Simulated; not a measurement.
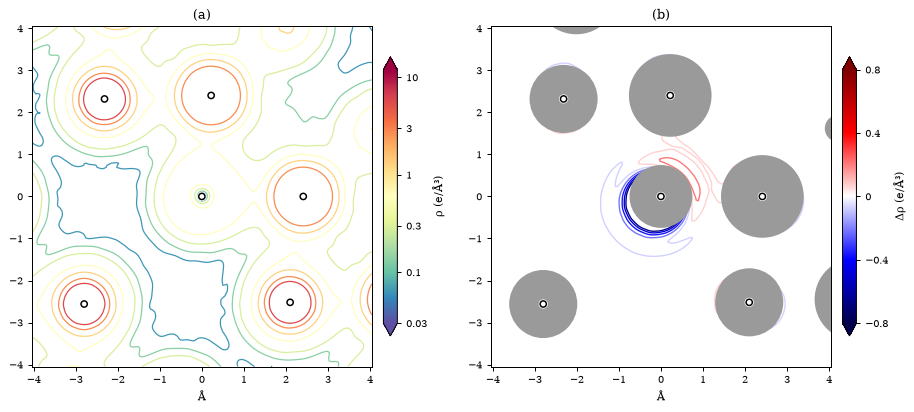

A point defect in WSe2, in a 54-site supercell (relaxed): (a) valence pseudo-density and (b) its difference from the perfect crystal, on a plane through the defect site (centre) and two of its neighbours; periodic copies of the defect may show near the edges. Circles mark nuclei; grey discs cover the cores in (b).

Host space group P6_3/mmc; k mesh 3×3×1, Gaussian smearing of 0.05 eV; spin-polarised. The defect started at one place with small seeded moments; other sites and spin states weren't tried.

Level of theory: DFT PBE, scalar-relativistic, plane waves, PAW.

Which defect is it: S on a selenium site, a selenium vacancy or a tungsten vacancy?

S on a selenium site: the site holds an atom whose density differs from that of its host twins. Counted by group, the number of valence electrons is unchanged (the map also holds the semicore shells that the PAW files keep).

Timing: 3 timed runs behind this (inputs of 54 atoms) needed 11 s to 4.4 min of wall time each, on 8 threads of Intel Xeon Platinum 8488C (Sapphire Rapids). The machines were shared, and the program was a development build.
